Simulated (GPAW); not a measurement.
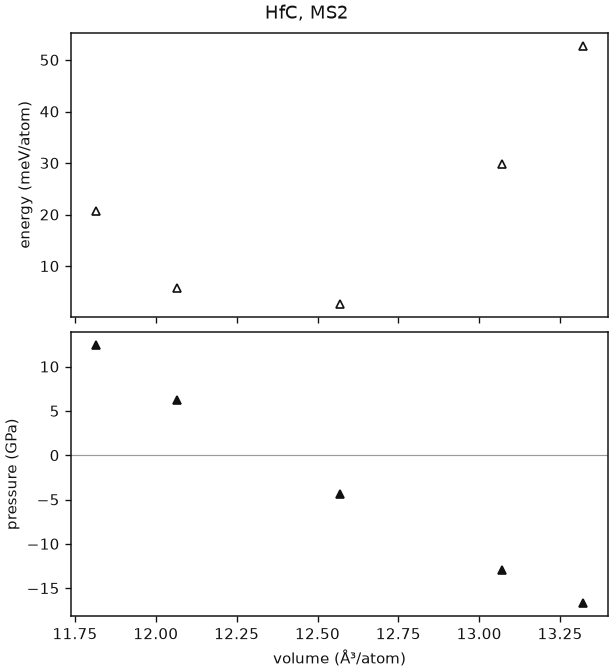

The picture above shows the energy and pressure against volume for HfC, space group Fm-3m (No. 225).

Cell as given: a = 3.288 Å, b = 3.288 Å, c = 3.288 Å, α = 60.00°, β = 60.00°, γ = 60.00°; 2 atoms.

Calculation (GPAW 26.7.0): PAW DFT in plane waves, on a grid or in atomic orbitals, no spin polarisation; energies at scaled volumes of the given cell, shape and fractions fixed, counted from the fit's minimum, third-order Birch-Murnaghan fit. Level: MS2.

k mesh 8×8×8; occupations Fermi–Dirac; smearing width 0.05 eV; potentials GPAW PAW data sets (gpaw data 1.2.1); wave cutoff 800 eV; program settings basis pw.

The points at volume 12.32 Å³/atom and 12.82 Å³/atom are left out of the plot. What values does the calculation give there?

```
volume (Å³/atom)  energy (meV/atom)  pressure (GPa)
           12.32               0.12            0.69
           12.82              12.85           -8.88
```

Caveats: the fit and the printed pressures don't fully agree, or the minimum lies near the end of the range.

A run of the MS2 equation of state behind this (2 atoms in its input) took 7.9 min of wall time on one thread of Arm Neoverse V1. The host was shared, so the time is rough.
